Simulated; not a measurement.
Run report: Ir, geometry relaxation (part 1 of 2)

System: Ir (Fm-3m, 1 atom in the cell).
Method: DFT, LDA, plane waves, PAW, spin-polarised.

The structure derives from an entry of the Crystallography Open Database. Some settings of this run were made unusual or wrong on purpose. Figures and captions count atoms from 1; the log counts them from 0 in places.

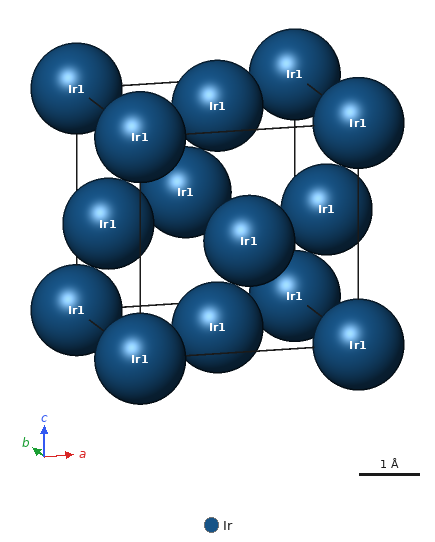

Figure 1. The input geometry (spheres-only view of the cell 4 times as large as that of the calculation, set on its symmetry axes, seen slightly off an axis; atoms are numbered from 1 in the order of the input).

**Input file**
```yaml
crystal:
  lattice:
    - [0.0, 1.9054048528, 1.9054048528]
    - [1.9054048528, 0.0, 1.9054048528]
    - [1.9054048528, 1.9054048528, 0.0]
  atoms:
    - { symbol: Ir, position: [0.0, 0.0, 0.0] }
basis:
  ecutwfc: 420
kpoints:
  mp_grid: { grid: [20, 20, 20] }
hamiltonian:
  xc: lda
scf:
  occupations: { method: fermi_dirac, width: 0.15 }
  max_iter: 60
output:
  forces: true
  eigenvalues: true
  stress: true
relax:
  adjacent_minimum: "off"
  f_tol: 0.001
  max_steps: 60
  cell: { stress_tol: 0.01 }
magnetization:
  spin_polarized: true
  initial_magnetization: 1
```

Hardware: 1 thread of Intel Xeon (Granite Rapids), 32 GiB of memory available, shared host.

Launched with:
```bash
dft run input.yaml --threads 1 --pin off --max-ram 3072MiB --backend cpu --events-out ev --progress --plain --runs-dir out
```

**Output**
```
The last accepted step is kept in [file] (removed where the run ends without a failure and the disk answers)
Engine: dft, x86_64-unknown-linux-gnu
Pseudopotentials: kind: paw
Pseudopotential: Ir, paw, valence charge 17, recommended cutoff 420 eV (normal), Ir.paw
Functional definition: SPW92
  exchange = slater_x
  correlation = pw_c
Crystal: 1 atoms, lattice volume = 13.835 Å³
Basis set: ecut = 420 eV, 283 PW (Γ)
Bands: 13, of which v1, the nominal top of the filled ones, is band 9 counted from 1 (8 counted from 0)
Symmetry: 48 space group operations
Space group: Fm-3m (ITA 225), of the structure as read, at distance tolerance 2.4e-5 Å
Magnetic group: BNS 225.116 (UNI 1618), of the structure as read, at distance tolerance 2.4e-5 Å
k-points: 256 of 8000
Non-local potential: Ir, projectors of the file, l = 0: 3, l = 1: 2, l = 2: 2, l = 3: 1
PAW form: soft (Blöchl's): semilocal exchange-correlation on the pseudo side does not see the compensation charge
PAW frozen core: Ir, regenerated for the run's functional, and the local potential with it (the file was generated under x = pbe(κ = 0.804, μ = 0.2195149727645171), c = pbe(β = 0.06672455060314922))
PAW one-centre angular grid: Ir, 590 points (default); XC on 64 Gauss nodes
Initial density: superposition of atomic densities (chi_scale 0.1, normalization cell)
Starting moments: Σ|m| = 1 μB on 1 of 1 site
Initial wavefunctions: pseudopotential atomic-orbital guess
Functional: x = slater, c = lda
iter 1 solved again at ethr=1.95e-3 eV; its pass at ethr=3.10e-3 eV (dr2=3.31e-1 eV) is discarded
SCF iter   1: F=—  HF=-11663.049767 eV  |F-HF|=—  |Δ(HF+E_count)|=         —  Δρ=3.37e-2 (↑2.15e-2 ↓3.37e-2)  dr2=3.34e-1  dr2_m=9.21e-3  M=1.000 μB ∫|m|=1.000 μB  β_m=0.30  ethr=1.95e-3  ⟨swp⟩=1.0  Hψ=42760  notcnv=0
Mixer restart at iter 1: flushing history
preconditioner: auto → none  [metal: Δε(μ)=0.005 eV  Ē_g=14.879 eV  σ=0.150 eV  W_gap=0.01  n_scr=0 (ndim 8)  ℏωp=29.9 eV  f_vac=0.000  D(μ)=1.04/eV (n_scr^D=14)]
SCF iter   2: F=—  HF=-11663.080388 eV  |F-HF|=—  |Δ(HF+E_count)|=         —  Δρ=3.14e-2 (↑3.14e-2 ↓2.18e-2)  dr2=6.74e-2  dr2_m=6.39e-2  M=0.486 μB ∫|m|=0.497 μB  β_m=0.30  ethr=1.95e-3  ⟨swp⟩=2.8  Hψ=10754  notcnv=0
Mixer restart at iter 2: flushing history
SCF iter   3: F=—  HF=-11663.404507 eV  |F-HF|=—  |Δ(HF+E_count)|=         —  Δρ=4.72e-2 (↑4.72e-2 ↓4.18e-2)  dr2=1.54e-2  dr2_m=2.40e-1  M=0.036 μB ∫|m|=0.037 μB  β_m=0.30  ethr=3.97e-4  ⟨swp⟩=1.2  Hψ=8152  notcnv=0
Mixer restart at iter 3: flushing history
SCF iter   4: F=—  HF=-11663.399254 eV  |F-HF|=—  |Δ(HF+E_count)|=   5.25e-3  Δρ=3.20e-2 (↑3.20e-2 ↓3.08e-2)  dr2=4.32e-3  dr2_m=1.21e-1  M=0.028 μB ∫|m|=0.028 μB  β_m=0.64  ethr=9.05e-5  ⟨swp⟩=1.0  Hψ=7249  notcnv=0
SCF iter   5: F=—  HF=-11663.426806 eV  |F-HF|=—  |Δ(HF+E_count)|=   2.76e-2  Δρ=2.41e-3 (↑2.41e-3 ↓1.87e-3)  dr2=8.00e-4  dr2_m=2.81e-4  M=0.002 μB ∫|m|=0.002 μB  β_m=0.61  ethr=2.54e-5  ⟨swp⟩=2.0  Hψ=10170  notcnv=0
SCF iter   6: F=—  HF=-11663.427138 eV  |F-HF|=—  |Δ(HF+E_count)|=   3.33e-4  Δρ=7.21e-4 (↑4.38e-4 ↓7.21e-4)  dr2=9.63e-5  dr2_m=7.26e-6  M=0.001 μB ∫|m|=0.001 μB  β_m=0.78  ethr=4.70e-6  ⟨swp⟩=2.3  Hψ=10792  notcnv=0
SCF iter   7: F=—  HF=-11663.427377 eV  |F-HF|=—  |Δ(HF+E_count)|=   2.39e-4  Δρ=7.08e-5 (↑5.80e-5 ↓7.08e-5)  dr2=9.67e-7  dr2_m=5.86e-8  M=0.000 μB ∫|m|=0.000 μB  β_m=0.89  ethr=5.67e-7  ⟨swp⟩=2.0  Hψ=8989  notcnv=0
SCF iter   8: F=—  HF=-11663.427382 eV  |F-HF|=—  |Δ(HF+E_count)|=   4.94e-6  Δρ=1.07e-5 (↑1.07e-5 ↓8.89e-6)  dr2=4.68e-8  dr2_m=4.92e-10  M=0.000 μB ∫|m|=0.000 μB  β_m=0.94  ethr=5.69e-9  ⟨swp⟩=2.2  Hψ=10325  notcnv=0
SCF iter   9: F=—  HF=-11663.427382 eV  |F-HF|=—  |Δ(HF+E_count)|=   7.68e-8  Δρ=8.14e-7 (↑8.14e-7 ↓6.01e-7)  dr2=1.80e-10  dr2_m=4.84e-12  M=-0.000 μB ∫|m|=0.000 μB  β_m=0.90  ethr=2.75e-10  ⟨swp⟩=2.1  Hψ=9561  notcnv=0
SCF iter  10: F=-11663.427382 eV  HF=-11663.427382 eV  |F-HF|=9.09e-12  |Δ(HF+E_count)|=  2.62e-10  Δρ=1.55e-7 (↑1.55e-7 ↓1.02e-7)  dr2=6.00e-12  dr2_m=6.68e-13  M=-0.000 μB ∫|m|=0.000 μB  ethr=1.06e-12  ⟨swp⟩=1.0  Hψ=18808  notcnv=0
WARN: the starting moments were not kept: the SCF closed with an absolute magnetisation of 2.8e-7 μB, where they sum to 1 μB in size (1 site). That is at most 0.1 of that sum. Measured as dr2_m measures the in/out step, that magnetisation stands 3.8e-14 eV from none, at or under the dr2_threshold of 1.0e-7 eV: it is no larger than a step whose dr2_m would equal this threshold. The system may hold no moment; this SCF shows only that its start led to no more than that. To try another start: raise the starting moments (crystal.atoms[].spin, magnetization.per_species, magnetization.initial_magnetization, or on a non-collinear deck that types none of these the spinor_matrix: blocks that start its atoms; where the total moment is fixed, keep their sum and leave initial_magnetization as it is; typed ones take the place of any that the run laid by itself, positive ones on a crystal's lanthanoids without a Hubbard term where scf.initial_density.shell_occupations: [] is typed) or, if the notice of its spin-set hold's release reads "site moments contracting" or "site moments show no strong build", lengthen the hold (scf.mixing.spin_hold: { on: { confirm: 4 } }). Each may lead to a state that holds a moment. A second SCF, from the converged charge density, with the starting moments and any scf.initial_density.shell_occupations laid on it anew, would have followed, and was not run: the deck does not ask for one (magnetization.retry_lost_moments is false, the default). To let it run, set magnetization.retry_lost_moments: true and run the deck again, where that key's refused combinations let it; where memory then withholds it, that run's warning says so.
SCF 1 converged in 10 iterations: F = -11663.427382 eV  dr2 = 6.00e-12
  greatest PAW one-centre occupation: 1.000 electrons in one spin orbital (limit 2), on the Ir atom at site 0 (counted from 0), in its partial waves of l = 0
relax step   1: F+E_penalty+E_count = -11663.42738236 eV  Δ(F+E_penalty+E_count) = +0.000e0 eV  max|allowed force component| = 0.000e0 eV/Å  Δτ_max = 0.0000 Å  P = +0.643 GPa  Ω = 13.835 Å³  (10 SCF iters, dr2 threshold 1.00e-7 eV, accepted)
Crystal: 1 atoms, lattice volume = 13.895 Å³
Initial density: handed on by an earlier stage of this run
Starting moments: Σ|m| = 1 μB on 1 of 1 site; this step starts from the density that it was given
Initial wavefunctions: those handed on with the density
iter 1 solved again at ethr=1.08e-7 eV; its pass at ethr=3.10e-3 eV (dr2=1.84e-5 eV) is discarded
SCF iter   1: F=—  HF=-11663.427243 eV  |F-HF|=—  |Δ(HF+E_count)|=         —  Δρ=3.03e-4 (↑3.03e-4 ↓1.95e-4)  dr2=2.08e-5  dr2_m=2.32e-6  M=-0.001 μB ∫|m|=0.001 μB  β_m=0.65  ethr=1.08e-7  ⟨swp⟩=2.0  Hψ=41738  notcnv=0
preconditioner: auto → none  [metal: Δε(μ)=0.003 eV  Ē_g=14.457 eV  σ=0.150 eV  W_gap=0.00  n_scr=0 (ndim 8)  ℏωp=29.9 eV  f_vac=0.000  D(μ)=0.85/eV (n_scr^D=14)]
SCF iter   2: F=—  HF=-11663.427253 eV  |F-HF|=—  |Δ(HF+E_count)|=   1.01e-5  Δρ=1.55e-4 (↑1.10e-4 ↓1.55e-4)  dr2=4.67e-6  dr2_m=9.35e-7  M=-0.000 μB ∫|m|=0.000 μB  β_m=0.40  ethr=1.08e-7  ⟨swp⟩=2.1  Hψ=9936  notcnv=0
SCF iter   3: F=—  HF=-11663.427259 eV  |F-HF|=—  |Δ(HF+E_count)|=   5.58e-6  Δρ=8.61e-5 (↑7.67e-5 ↓8.61e-5)  dr2=4.40e-7  dr2_m=6.54e-7  M=-0.000 μB ∫|m|=0.000 μB  β_m=0.70  ethr=2.75e-8  ⟨swp⟩=2.3  Hψ=9614  notcnv=0
SCF iter   4: F=—  HF=-11663.427278 eV  |F-HF|=—  |Δ(HF+E_count)|=   1.88e-5  Δρ=3.80e-5 (↑1.92e-5 ↓3.80e-5)  dr2=3.58e-7  dr2_m=2.45e-8  M=-0.000 μB ∫|m|=0.000 μB  β_m=0.85  ethr=2.59e-9  ⟨swp⟩=2.0  Hψ=10803  notcnv=0
SCF iter   5: F=—  HF=-11663.427281 eV  |F-HF|=—  |Δ(HF+E_count)|=   2.97e-6  Δρ=1.07e-5 (↑8.36e-6 ↓1.07e-5)  dr2=4.83e-8  dr2_m=4.30e-10  M=-0.000 μB ∫|m|=0.000 μB  β_m=0.93  ethr=2.11e-9  ⟨swp⟩=2.0  Hψ=9400  notcnv=0
iter 6 did not close the SCF: its close was put off for a magnetic moment that had not settled (scf_convergence_deferred on its scf_iter line)
SCF iter   6: F=-11663.427281 eV  HF=-11663.427281 eV  |F-HF|=1.55e-8  |Δ(HF+E_count)|=   3.59e-7  Δρ=6.41e-6 (↑5.80e-6 ↓6.41e-6)  dr2=1.99e-8  dr2_m=2.53e-11  M=-0.000 μB ∫|m|=0.000 μB  β_m=0.96  ethr=2.84e-10  ⟨swp⟩=1.9  Hψ=20732  notcnv=0
SCF iter   7: F=-11663.427281 eV  HF=-11663.427281 eV  |F-HF|=1.82e-12  |Δ(HF+E_count)|=   7.52e-9  Δρ=3.99e-8 (↑2.62e-8 ↓3.99e-8)  dr2=5.42e-13  dr2_m=2.45e-14  M=-0.000 μB ∫|m|=0.000 μB  ethr=1.17e-10  ⟨swp⟩=1.7  Hψ=18617  notcnv=0
the starting moments were not kept: the SCF closed with an absolute magnetisation of 6.3e-8 μB, where they sum to 1 μB in size (1 site). That is at most 0.1 of that sum. Measured as dr2_m measures the in/out step, that magnetisation stands 1.3e-15 eV from none, at or under the dr2_threshold of 1.0e-7 eV: it is no larger than a step whose dr2_m would equal this threshold.
SCF 2 converged in 7 iterations: F = -11663.427281 eV  dr2 = 5.42e-13
relax step   2: F+E_penalty+E_count = -11663.42728092 eV  Δ(F+E_penalty+E_count) = +1.014e-4 eV  max|allowed force component| = 0.000e0 eV/Å  Δτ_max = 0.0000 Å  P = -1.087 GPa  Ω = 13.895 Å³  energy of the carried Pulay correction = -1.691e-5 eV  (7 SCF iters, dr2 threshold 1.00e-7 eV, rejected (line search))
Crystal: 1 atoms, lattice volume = 13.858 Å³
iter 1 solved again at ethr=4.31e-8 eV; its pass at ethr=3.10e-3 eV (dr2=7.33e-6 eV) is discarded
```

The run behind this took 14 s on one thread of Intel Xeon 6975P-C (Granite Rapids). The machine was shared, and the program was a development build.
